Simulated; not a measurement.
# CuI: from ε₂ to the dielectric constant ε∞

Marshite (CuI), space group F4̄3m (No. 216); a = 6.063 Å. The program computed the response with PBE, for independent particles, on a mesh of 14 × 14 × 14 k-points, with Gaussian lines of 0.25 eV full width.

By the Kramers–Kronig relation, ε₂ at all energies fixes ε₁ at zero, which with the ions held still is ε∞.

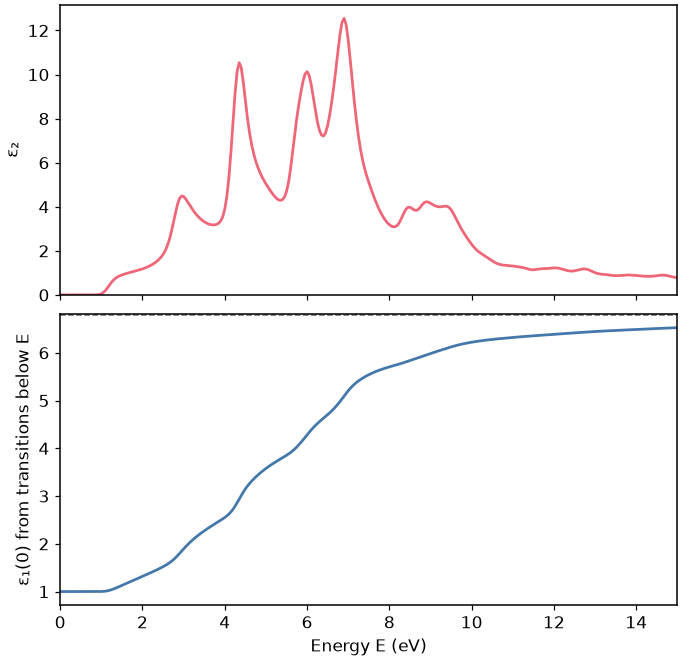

The lower curve adds up the transitions by ε₁(0) = 1 + (2/π) ∫ ε₂(E)/E dE, from zero to the energy on the axis. The dashed line marks where the run's own curve of ε₁ starts, 6.80. Half of what exceeds 1 is reached at 5.6 eV; transitions above 8 eV add 1.09. The integral ends at 6.53, so a small part comes from transitions beyond the plot. Weighted with E instead of 1/E, the same integral counts electrons: up to 15 eV it comes to 8.4 electrons for each CuI.

Local fields, left out here, as a rule lower ε∞. Excitons are missing, so measured absorption is stronger near its onset. PBE as a rule gives too small a gap, while the missing spin–orbit coupling, sizeable for I, as a rule widens it.

Measured cost: 28 s on 4 threads of Arm Neoverse V1, shared host (SCF and optical response, PBE, CuI, 2 atoms, k-mesh 6×6×6, cutoff 420 eV, dense mesh 14×14×14).
